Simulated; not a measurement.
# SnS (Pnma): zone-centre modes under pressure, part 2 of 4

Wanted: Grüneisen parameters and pressure coefficients of the modes of SnS (Pnma).

DFT PBEsol+D3(BJ), scalar-relativistic, plane waves, PAW; PAW set soft_1.

So far: Set-up; Relaxation.

In doubt: the program warns that the response may not be converged on this k-mesh (step 5), which bears on the force constants and all frequencies.

## 2. Relaxation (continued)

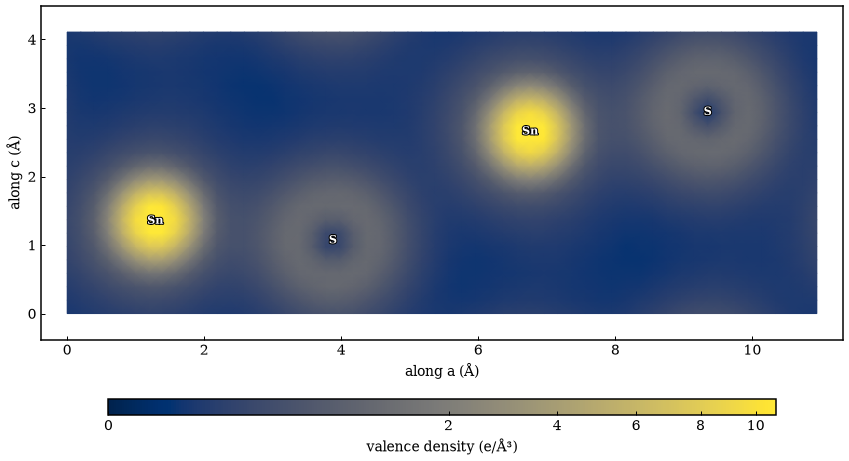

Valence density in the ac plane at fractional y = 0.250, with atoms of S and Sn within 0.2 Å of it. It is the smooth field of the valence electrons, not physical close to the nuclei. The map starts off the cell's origin, so that atoms lie inside it. The colour scale is stretched toward low values.

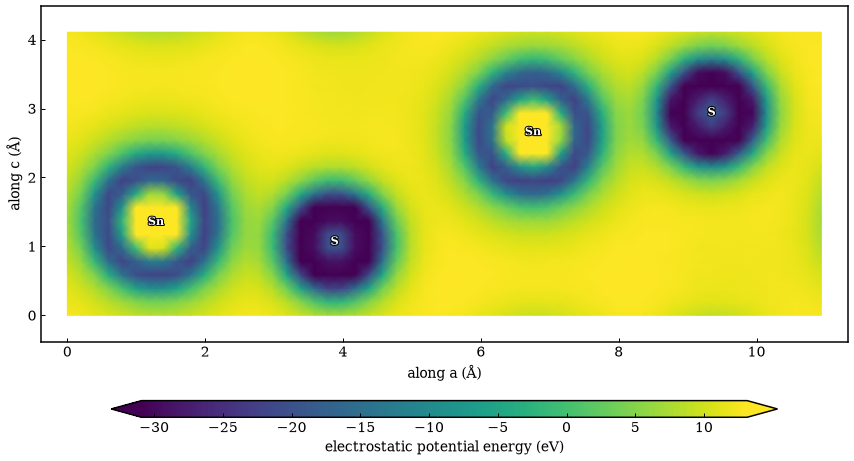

Electrostatic potential energy in the ac plane at fractional y = 0.250, with atoms of S and Sn within 0.2 Å of it. With pseudopotentials it is smooth inside the atoms' cores, unlike the true potential. The map starts off the cell's origin, so that atoms lie inside it.

In this step the volume went from 24.19 to 22.23 Å³/atom.

## 3. Bringing the structure to rest

The relaxation is repeated from its end, on the mesh and smearing that suit the cell and gap now reached.

input.yaml

```yaml
crystal:
  lattice:
    - [10.9397411101, 0.0, 0.0]
    - [0.0, 3.957157058, 0.0]
    - [0.0, 0.0, 4.1075616246]
  atoms:
    - { symbol: S, position: [0.854383885, 0.25, 0.4781173212] }
    - { symbol: S, position: [0.645616115, 0.75, 0.9781173212] }
    - { symbol: S, position: [0.354383885, 0.25, 0.0218826788] }
    - { symbol: S, position: [0.145616115, 0.75, 0.5218826788] }
    - { symbol: Sn, position: [0.1173055674, 0.25, 0.0912852432] }
    - { symbol: Sn, position: [0.3826944326, 0.75, 0.5912852432] }
    - { symbol: Sn, position: [0.6173055674, 0.25, 0.4087147568] }
    - { symbol: Sn, position: [0.8826944326, 0.75, 0.9087147568] }
kpoints:
  mp_grid: { grid: [4, 8, 8] }
hamiltonian:
  xc: pbesol
  dispersion: d3bj
  pseudopotentials: { kind: paw, paw: { folder: soft_1 }, xc_functional: pbe }
scf:
  occupations: { method: gaussian, width: 0.02 }
output:
  forces: true
  stress: true
  eigenvalues: true
  write_density: true
  write_potential: true
  elf: true
  volumetric_format: npy
relax:
  adjacent_minimum: "off"
  f_tol: 0.005
  max_steps: 80
  cell: { stress_tol: 0.05 }
```

Launch:

```
$ dft run input.yaml --threads 4 --pin off --max-ram 16384MiB --backend cpu --events-out ev --progress --plain --runs-dir out
```

Numbers of over 12 decimals in the logs are rounded to 6 here.

What it wrote:

```text
[...]
Crystal: 8 atoms, lattice volume = 177.817 Å³
Basis set: ecut = 420 eV, 3489 PW (Γ), exchange–correlation on 150×54×60 points (8 copies of the dense FFT grid, shifted against one another)
Bands: 48, of which v1, the nominal top of the filled ones, is band 40 counted from 1 (39 counted from 0)
Symmetry: 8 space group operations
[...]
k-points: 75 of 256
[...]
- [0, 0, 4.110194]
  atoms:
    - { symbol: S, position: [0.855248, 0.25, 0.475967] }
    - { symbol: S, position: [0.644752, 0.75, 0.975967] }
    - { symbol: S, position: [0.355248, 0.25, 0.024033] }
    - { symbol: S, position: [0.144752, 0.75, 0.524033] }
    - { symbol: Sn, position: [0.117243, 0.25, 0.092708] }
    - { symbol: Sn, position: [0.382757, 0.75, 0.592708] }
    - { symbol: Sn, position: [0.617243, 0.25, 0.407292] }
    - { symbol: Sn, position: [0.882757, 0.75, 0.907292] }
[key lines of the parts left out:]
SCF converged after 5 iterations
Free energy (F): -27345.473191 eV
Fermi energy:    9.826448 eV
P = ⅓ Tr σ = 0.0157 GPa (0.157 kbar)
```

It took 19 s on 4 threads of AMD EPYC 9R45, shared host; peak memory 0.89 GiB; 73 s of CPU time.

Relaxation path:

| step | energy less that of the first step (eV) | largest force component (eV/Å) | pressure (GPa) | volume (Å³) |
| --- | --- | --- | --- | --- |
| 1 | 0.0000 | 0.0258 | -0.09 | 177.82 |
| 2 | 0.0031 | 0.0449 | 0.35 | 175.81 |
| 3 | -0.0011 | 0.0038 | 0.02 | 177.17 |
| 4 | -0.0010 | 0.0100 | 0.01 | 177.26 |
| 5 | -0.0011 | 0.0032 | 0.02 | 177.21 |
| 6* | -0.0010 | 0.0032 | 0.02 | 177.21 |

Relaxation steps marked * repeat the geometry before them on a plane-wave basis chosen anew for their cell, so energy and pressure can jump there. Relaxation steps 2, 4 were tried and not accepted.

Forces are held to the 8 operations that the run works with; a distortion that breaks them can't arise in this run.

| conventional cell, symmetrised | before | after | change |
| --- | --- | --- | --- |
| a (Å) | 10.940 | 10.905 | -0.3 % |
| b (Å) | 3.957 | 3.954 | -0.1 % |
| c (Å) | 4.108 | 4.110 | +0.1 % |
| volume (Å³/atom) | 22.23 | 22.15 | -0.3 % |

The atoms that moved most (Å, as changes of fractional coordinates times the final cell):

| atom | dx | dy | dz | length |
| --- | --- | --- | --- | --- |
| S3 | 0.009 | 0.000 | 0.009 | 0.013 |
| S4 | -0.009 | 0.000 | 0.009 | 0.013 |
| S2 | -0.009 | 0.000 | -0.009 | 0.013 |
| S1 | 0.009 | 0.000 | -0.009 | 0.013 |
| Sn6 | 0.001 | 0.000 | 0.006 | 0.006 |
| Sn8 | 0.001 | 0.000 | -0.006 | 0.006 |
| Sn5 | -0.001 | 0.000 | 0.006 | 0.006 |
| Sn7 | -0.001 | 0.000 | -0.006 | 0.006 |

This step gave:

```yaml
pressure: 0.01568 GPa
gap_on_the_k_mesh: 0.4468 eV
volume_per_atom: 22.15 Å³
```

In this step the volume went from 22.23 to 22.15 Å³/atom.

## 4. Tight relaxation

Phonons need small forces and stress, so the relaxation is finished with tight tolerances on 4×8×8 k points.

input.yaml

```yaml
crystal:
  lattice:
    - [10.9052878767, 0.0, 0.0]
    - [0.0, 3.9535439703, 0.0]
    - [0.0, 0.0, 4.1101939401]
  atoms:
    - { symbol: S, position: [0.8552478388, 0.25, 0.4759666748] }
    - { symbol: S, position: [0.6447521612, 0.75, 0.9759666748] }
    - { symbol: S, position: [0.3552478388, 0.25, 0.0240333252] }
    - { symbol: S, position: [0.1447521612, 0.75, 0.5240333252] }
    - { symbol: Sn, position: [0.1172433573, 0.25, 0.0927083826] }
    - { symbol: Sn, position: [0.3827566427, 0.75, 0.5927083826] }
    - { symbol: Sn, position: [0.6172433573, 0.25, 0.4072916174] }
    - { symbol: Sn, position: [0.8827566427, 0.75, 0.9072916174] }
kpoints:
  mp_grid: { grid: [4, 8, 8] }
hamiltonian:
  xc: pbesol
  dispersion: d3bj
  pseudopotentials: { kind: paw, paw: { folder: soft_1 }, xc_functional: pbe }
scf:
  occupations: { method: fixed }
output:
  forces: true
  stress: true
  eigenvalues: true
relax:
  adjacent_minimum: "off"
  f_tol: 0.001
  max_steps: 60
  cell: { stress_tol: 0.01 }
```

What it wrote:

```text
[...]
Crystal: 8 atoms, lattice volume = 177.209 Å³
Basis set: ecut = 420 eV, 3489 PW (Γ), exchange–correlation on 150×54×60 points (8 copies of the dense FFT grid, shifted against one another)
Bands: 48, of which v1, the nominal top of the filled ones, is band 40 counted from 1 (39 counted from 0)
Symmetry: 8 space group operations
[...]
k-points: 75 of 256
[...]
- [0.0, 0.0, 4.111943]
  atoms:
    - { symbol: S, position: [0.855281, 0.25, 0.475820] }
    - { symbol: S, position: [0.644719, 0.75, 0.975820] }
    - { symbol: S, position: [0.355281, 0.25, 0.024180] }
    - { symbol: S, position: [0.144719, 0.75, 0.524180] }
    - { symbol: Sn, position: [0.117194, 0.25, 0.093148] }
    - { symbol: Sn, position: [0.382806, 0.75, 0.593148] }
    - { symbol: Sn, position: [0.617194, 0.25, 0.406852] }
    - { symbol: Sn, position: [0.882806, 0.75, 0.906852] }
[key lines of the parts left out:]
SCF converged after 6 iterations
Free energy (F): -27345.473199 eV
Fermi energy:    9.598243 eV
P = ⅓ Tr σ = -0.0031 GPa (-0.031 kbar)
```

Run time: 14 s. Hardware: 4 threads; peak memory 0.86 GiB.

Little changed from the start: no atom moved by 0.005 Å and no cell edge by 0.1 %.

This step gave:

* pressure: -0.003057 GPa
* gap on the k-mesh: 0.4507 eV
* volume per atom: 22.16 Å³

The largest force component left is 0.78 meV/Å and the pressure is -0.003 GPa, within the tolerances set. The cell now holds 22.16 Å³/atom.

## 5. Modes at rest

The modes at rest are the reference of the series, and the response to a field gives the dielectric tensor and the Born charges.

input.yaml, the sections that differ from step 4:

```yaml
crystal:
  lattice:
    - [10.9044658275, 0.0, 0.0]
    - [0.0, 3.9532612311, 0.0]
    - [0.0, 0.0, 4.1119430884]
  atoms:
    - { symbol: S, position: [0.8552813395, 0.25, 0.4758200643] }
    - { symbol: S, position: [0.6447186605, 0.75, 0.9758200643] }
    - { symbol: S, position: [0.3552813395, 0.25, 0.0241799357] }
    - { symbol: S, position: [0.1447186605, 0.75, 0.5241799357] }
    - { symbol: Sn, position: [0.1171935832, 0.25, 0.0931476315] }
    - { symbol: Sn, position: [0.3828064168, 0.75, 0.5931476315] }
    - { symbol: Sn, position: [0.6171935832, 0.25, 0.4068523685] }
    - { symbol: Sn, position: [0.8828064168, 0.75, 0.9068523685] }
output:
  eigenvalues: true
phonons:
  method: dfpt
  dielectric: true
  rigid_motions: translations
# kpoints, hamiltonian, scf: as in step 4
# relax: removed
```

What it wrote:

```text
[...]
Crystal: 8 atoms, lattice volume = 177.258 Å³
Basis set: ecut = 420 eV, 3489 PW (Γ), exchange–correlation on 160×60×60 points (8 copies of the dense FFT grid, shifted against one another)
Bands: 48, of which v1, the nominal top of the filled ones, is band 40 counted from 1 (39 counted from 0)
Symmetry: 8 space group operations
k-points: 132 of 256 (irreducible under 1 space group operation, time reversal used)
[...]
SCF iter   1: F=—  HF=-27345.701661 eV  |F-HF|=—  |Δ(HF+E_count)|=         —  Δρ=2.17e-2  dr2=9.63e-1  ethr=3.10e-3  ⟨swp⟩=5.0  Hψ=22283  notcnv=0  defer=585
[...]
SCF iter  10: F=-27345.473199 eV  HF=-27345.473199 eV  |F-HF|=1.09e-11  |Δ(HF+E_count)|=  1.09e-10  Δρ=1.37e-7  dr2=3.76e-11  ethr=1.00e-12  ⟨swp⟩=17.2  Hψ=46353  notcnv=0
SCF 1 converged in 10 iterations: F = -27345.473199 eV  dr2 = 3.76e-11
[...]
DFPT response loops at Γ: preconditioner auto → Resta (q_TF=auto, 2.389 Å⁻¹)  ε∞=11.5 (no band partly filled); β = 1.00, the filter's whole step (`scf.mixing.beta` (0.50) is not read by the response loops at its default; to damp them type it under 1.00, their step now; it binds the ground state too); Broyden in place of MSR1
── the response to a field inside a basis, on 8×18×18 k-points: an SCF that follows is theirs, and a resumed run solves both again ──
Bands: 41, of which v1, the nominal top of the filled ones, is band 40 counted from 1 (39 counted from 0)
k-points: 324 of 2592
[...]
Eigensolver: Dense (324 Hₖ)
SCF iter   1: F=—  HF=-27345.330338 eV  |F-HF|=—  |Δ(HF+E_count)|=         —  Δρ=3.19e-4  dr2=6.19e-5  ethr=1.00e-1
[...]
SCF iter   4: F=-27345.330366 eV  HF=-27345.330366 eV  |F-HF|=5.29e-9  |Δ(HF+E_count)|=   7.24e-8  Δρ=3.90e-6  dr2=2.81e-8  ethr=4.11e-10
SCF 1 converged in 4 iterations: F = -27345.330366 eV  dr2 = 2.81e-8
[...]
WARN: field response: inside a basis, on 8×18×18 points, no mesh in reach settles it: take ε∞, Z* and everything formed from them with what they may err, as stated (eps_inf_uncertainty, zstar_uncertainty_e), and compare with field_mesh: kpoints on a denser kpoints.mp_grid
WARN: field response: ε∞ stands inside a basis, on 8×18×18 points; the force constants stand on the 4×8×8 k-mesh, whose period is 4.63 times the interband length at k = (0.0000, 0.2500, 0.0000), direct gap 1.040 eV, under 14: take them and everything formed from them as unconverged, and compare with a denser kpoints.mp_grid
SCF converged after 10 iterations
Free energy (F): -27345.473199 eV
[...]
Internal energy: -27345.473199 eV  (E = F + TS)
E sigma→0 (E₀):  -27345.473199 eV
Fermi energy:    9.598243 eV
[...]
--- Band table (eV; the first three rows and the last of 132) ---
  k-point 0: bands = [... 36 lower, 7.3746, 8.1119, 8.6176, 8.7092, 10.0489, 12.5024, 12.5875, 12.7861, ... 4 higher]
  k-point 1: bands = [... 36 lower, 7.4263, 8.4592, 8.5101, 8.7483, 10.1055, 12.0306, 12.6851, 12.6877, ... 4 higher]
  k-point 2: bands = [... 36 lower, 8.1166, 8.3982, 8.7148, 9.2161, 10.5116, 10.9202, 11.7041, 12.0295, ... 4 higher]
  k-point 131: bands = [... 36 lower, 7.5980, 7.5980, 7.5980, 7.5980, 11.9451, 11.9451, 11.9451, 11.9451, ... 4 higher]
--- Phonons (Γ-DFPT): 6 representative perturbations + reference, on 132 of 256 k-points (Σ response iterations 18) ---
  k mesh reduced under 1 symmetry operation, with k and −k counted as one. Each operation leaves every solved perturbation unchanged. A smaller set is not considered because the run solves the response to a homogeneous field
  ASR residual: 5.621e-5 → 0.000e0 eV/Å²; symmetrization residual: 4.162e-6 eV/Å²
  pairwise dispersion correction: d3bj (s6 = 1.0, s8 = 2.9491, a1 = 0.4466, a2_bohr = 6.1742), with the weights of each atom's references fixed at the reference crystal's, and the forces and stress that the weights' published response gives there kept as a pressure on the atom's counted neighbours (hamiltonian.dispersion)
  ASR residual per site (eV/Å²): 3.15e-5 3.15e-5 3.15e-5 3.15e-5 5.62e-5 5.62e-5 5.62e-5 5.62e-5
  Γ frequencies (cm⁻¹): 0.00 0.00 0.00 37.47 52.17 54.95 61.43 69.59 70.34 84.39 100.45 100.92 128.02 159.65 163.95 182.05 184.38 190.71 208.76 209.54 219.42 231.32 236.13 278.99
  ε∞ (high-frequency dielectric tensor):
       19.962775     0.000000     0.000000
        0.000000    28.208581     0.000000
        0.000000     0.000000    21.013990
  ε⁰ (static dielectric tensor: ions relaxed, cell fixed):
       42.429565     0.000000     0.000000
        0.000000    89.675164     0.000000
        0.000000     0.000000    50.072954
  ε⁰ − ε∞ (ionic part):
       22.466790     0.000000     0.000000
        0.000000    61.466583     0.000000
        0.000000     0.000000    29.058964
  softest optical mode at Γ: 37.47 cm⁻¹; the repairs (sum rule, projections) moved no ω² at Γ by more than (1.06 cm⁻¹)²
  Born effective charges Z* (e; rows j = field, columns β = displacement):
    site 0:
        -4.07898    0.00000   -0.55782
         0.00000   -4.78532    0.00000
        -0.43245    0.00000   -4.04313
    site 1:
        -4.07898    0.00000    0.55782
        -0.00000   -4.78532    0.00000
         0.43245    0.00000   -4.04313
    site 2:
        -4.07898    0.00000    0.55782
        -0.00000   -4.78532    0.00000
         0.43245    0.00000   -4.04313
    site 3:
        -4.07898    0.00000   -0.55782
        -0.00000   -4.78532    0.00000
        -0.43245    0.00000   -4.04313
    site 4:
         4.07898    0.00000    0.13057
        -0.00000    4.78532    0.00000
        -0.45028    0.00000    4.04313
    site 5:
         4.07898   -0.00000   -0.13057
         0.00000    4.78532    0.00000
         0.45028    0.00000    4.04313
    site 6:
         4.07898   -0.00000   -0.13057
        -0.00000    4.78532    0.00000
         0.45028    0.00000    4.04313
    site 7:
         4.07898    0.00000    0.13057
         0.00000    4.78532    0.00000
        -0.45028    0.00000    4.04313
  Z* charge neutrality: 3.191e-2 e pre-enforcement
  solved inside a basis spanned on kpoints, on 8×18×18 k-points, which do not settle them: ε∞ is read to err by 1.8e2, Z* by 3.2e1 e (field_mesh: kpoints solves on kpoints); Z* is corrected for what the basis lacks
  optical modes at Γ without the LO–TO term, one row a degenerate level:
      ω (cm⁻¹)  modes    IR ((D/Å)²/amu)
         37.47      1             0.0000
         52.17      1             0.0000
         54.95      1             0.0000
         61.43      1             0.0428
         69.59      1             0.0000
         70.34      1             0.0000
         84.39      1             0.0000
[...]
optical modes at Γ + LO–TO along q̂ = [1.0000, 0.0000, 0.0000]:
      ω (cm⁻¹)  modes    IR ((D/Å)²/amu)
[...]
optical modes at Γ + LO–TO along q̂ = [0.0000, 1.0000, 0.0000]:
      ω (cm⁻¹)  modes    IR ((D/Å)²/amu)
[...]
optical modes at Γ + LO–TO along q̂ = [0.0000, 0.0000, 1.0000]:
      ω (cm⁻¹)  modes    IR ((D/Å)²/amu)
[...]
128.02      1            83.7161
        159.65      1             0.0000
        182.05      1            60.9046
        184.38      1             0.0000
        190.71      1             0.0000
        208.76      1             0.7876
        209.54      1             0.0000
        219.42      1             0.0000
        224.61      1             9.4996
        236.13      1             0.0000
        252.82      1            50.5938
        278.99      1             0.0000
```

Elapsed: 2.7 min, on 4 threads; peak memory 4.8 GiB.

The column dr2 measures how far the density is from self-consistency, as an energy; F and HF (Harris–Foulkes) agree once it is small.

Numbers from this step:

```
sum-rule residual before enforcement                    : 5.62e-5 eV/Å²
miss of the charge sum rule                             : 0.03191 e
estimated error of the dielectric tensor                : 180.0
estimated error of the Born charges                     : 31.69 e
point group                                             : mmm
highest optical mode at the zone centre (no LO-TO term) : 279.0 cm⁻¹
lowest optical zone-centre mode                         : 37.47 cm⁻¹
mean high-frequency dielectric constant                 : 23.06
largest Born charge (third of the trace)                : -4.302 e
mean static dielectric constant                         : 60.73
top of the zone-centre spectrum with the field          : 279.0 cm⁻¹
```

Without the LO-TO term. Patterns of degenerate modes are one choice out of their space. Modes at Γ, with each element's share of the kinetic energy:

| mode | frequency (cm⁻¹) | symmetry | S % | Sn % |
| --- | --- | --- | --- | --- |
| 1 | 0.0 | acoustic | 21 | 79 |
| 2 | 0.0 | acoustic | 21 | 79 |
| 3 | 0.0 | acoustic | 21 | 79 |
| 4 | 37.5 | Ag | 8 | 92 |
| 5 | 52.2 | Au | 4 | 96 |
| 6 | 55.0 | B3g | 16 | 84 |
| 7 | 61.4 | B3u | 8 | 92 |
| 8 | 69.6 | B2g | 7 | 93 |
| 9 | 70.3 | B1g | 5 | 95 |
| 10 | 84.4 | B2g | 18 | 82 |
| 11 | 100.5 | Ag | 21 | 79 |
| 12 | 100.9 | B1u | 13 | 87 |
| 13 | 128.0 | B2u | 79 | 21 |
| 14 | 159.7 | B3g | 84 | 16 |
| 15 | 163.9 | B1u | 75 | 25 |
| 16 | 182.1 | B3u | 79 | 21 |
| 17 | 184.4 | Ag | 80 | 20 |
| 18 | 190.7 | Au | 96 | 4 |
| 19 | 208.8 | B3u | 92 | 8 |
| 20 | 209.5 | B1g | 95 | 5 |
| 21 | 219.4 | B2g | 94 | 6 |
| 22 | 231.3 | B1u | 91 | 9 |
| 23 | 236.1 | Ag | 91 | 9 |
| 24 | 279.0 | B2g | 82 | 18 |

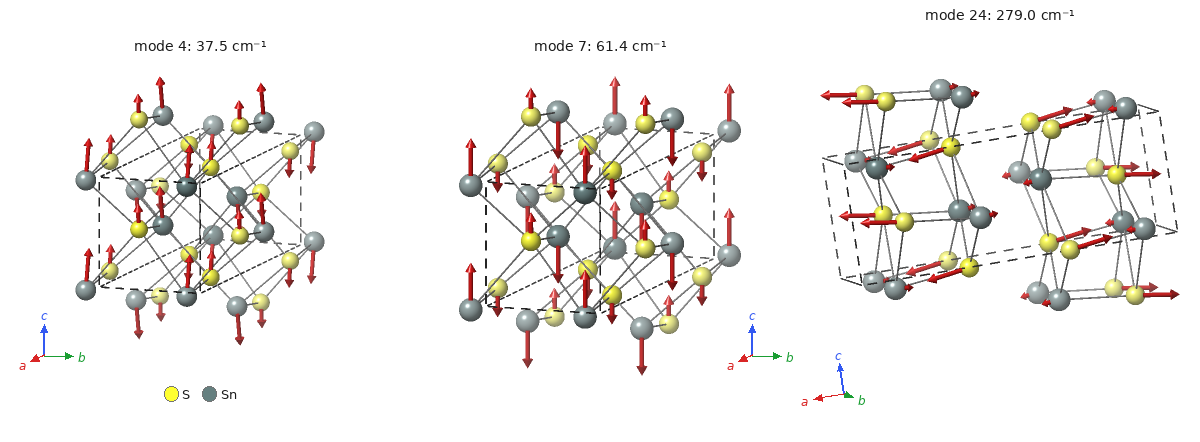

Displacement patterns of modes 4, 7 and 24 at Γ; arrows are exaggerated. Some periodic images of atoms are drawn too.

High-frequency dielectric tensor, which the program warns is not settled by the k meshes in reach. Tensor:

|  | x | y | z |
| --- | --- | --- | --- |
| x | 19.96 | 0 | 0 |
| y | 0 | 28.21 | 0 |
| z | 0 | 0 | 21.01 |

Static dielectric tensor, which the program warns is not settled by the k meshes in reach. Tensor:

|  | x | y | z |
| --- | --- | --- | --- |
| x | 42.43 | 0 | 0 |
| y | 0 | 89.67 | 0 |
| z | 0 | 0 | 50.07 |

Optical modes at the zone centre, without and with the macroscopic field of the longitudinal modes; each column is sorted by frequency, so a row need not hold one and the same mode. Modes with and without the field, by row:

| rank among optical modes | no field (cm⁻¹) | q along (1, 0, 0) (cm⁻¹) | q along (0, 1, 0) (cm⁻¹) | q along (0, 0, 1) (cm⁻¹) |
| --- | --- | --- | --- | --- |
| 1 | 37.5 | 37.5 | 37.5 | 37.5 |
| 2 | 52.2 | 52.2 | 52.2 | 52.2 |
| 3 | 55 | 55 | 55 | 55 |
| 4 | 61.4 | 61.5 | 61.4 | 61.4 |
| 5 | 69.6 | 69.6 | 69.6 | 69.6 |
| 6 | 70.3 | 70.3 | 70.3 | 70.3 |
| 7 | 84.4 | 84.4 | 84.4 | 84.4 |
| 8 | 100.5 | 100.5 | 100.5 | 100.5 |
| 9 | 100.9 | 100.9 | 100.9 | 104 |
| 10 | 128 | 128 | 159.7 | 128 |
| 11 | 159.7 | 159.7 | 163.9 | 159.7 |
| 12 | 163.9 | 163.9 | 182.1 | 182.1 |
| 13 | 182.1 | 184.4 | 184.4 | 184.4 |
| 14 | 184.4 | 190.7 | 190.7 | 190.7 |
| 15 | 190.7 | 208.3 | 208.8 | 208.8 |
| 16 | 208.8 | 209.5 | 209.5 | 209.5 |
| 17 | 209.5 | 219.4 | 219.4 | 219.4 |
| 18 | 219.4 | 231.3 | 228.2 | 224.6 |
| 19 | 231.3 | 236.1 | 231.3 | 236.1 |
| 20 | 236.1 | 265.6 | 236.1 | 252.8 |
| 21 | 279 | 279 | 279 | 279 |

Born charge (rows field, columns displacement) (e), principal values of the symmetric part by kind of site:

| atom | atoms with these values | low | middle | high | mean |
| --- | --- | --- | --- | --- | --- |
| S1 | 4 | -4.79 | -4.56 | -3.57 | -4.30 |
| Sn5 | 4 | 3.90 | 4.22 | 4.79 | 4.30 |

In full for S1:

```
-4.08  0.00 -0.56
 0.00 -4.79  0.00
-0.43  0.00 -4.04
```

Transverse modes. Lines of the infrared spectrum (strongest = 100):

| position (cm⁻¹) | lines merged | relative intensity |
| --- | --- | --- |
| 38 | 1 | 0.0 |
| 52 | 1 | 0.0 |
| 55 | 1 | 0.0 |
| 61 | 1 | 0.1 |
| 70 | 2 | 0.0 |
| 84 | 1 | 0.0 |
| 100 | 1 | 0.0 |
| 101 | 1 | 4.0 |
| 128 | 1 | 100 |
| 160 | 1 | 0.0 |
| 164 | 1 | 66 |
| 182 | 1 | 73 |
| 184 | 1 | 0.0 |
| 191 | 1 | 0.0 |
| 209 | 1 | 0.9 |
| 210 | 1 | 0.0 |
| 219 | 1 | 0.0 |
| 231 | 1 | 2.5 |
| 236 | 1 | 0.0 |
| 279 | 1 | 0.0 |

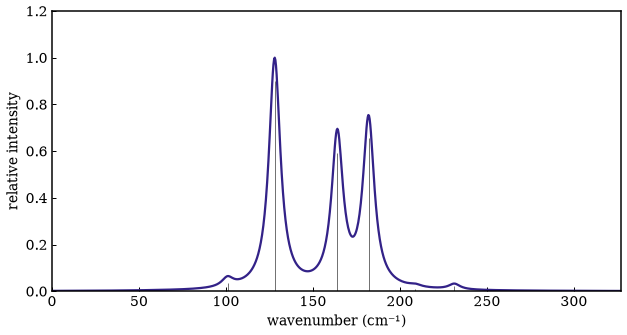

The infrared spectrum, broadened with Lorentzians of width 8 cm⁻¹; bars mark the lines.

Before it was imposed, the acoustic sum rule was missed by 5.6e-5 eV/Å² and the charge sum rule by 0.032 e. The charge miss is large and points to the mesh or the basis. The lowest optical mode is real, 37.5 cm⁻¹.

The log warns of the k mesh: “the force constants stand on the 4×8×8 k-mesh, whose period is 4.63 times the interband length at k = (0.0000, 0.2500, 0.0000), direct gap 1.040 eV, under 14: take them and everything formed from them as unconverged”. So the frequencies of this run count as unconverged too.

(Part 2 of 4 ends here.)

[Logs are printed without paths, hosts, clocks, repeated set-up lines and the standing remarks that a program may print on its own settings, such as how far it seeks lower states.]

[Hosts, paths, dates, database ids (printed as entryN), source tags and the programs' standing remarks are cut or masked in the printed files.]
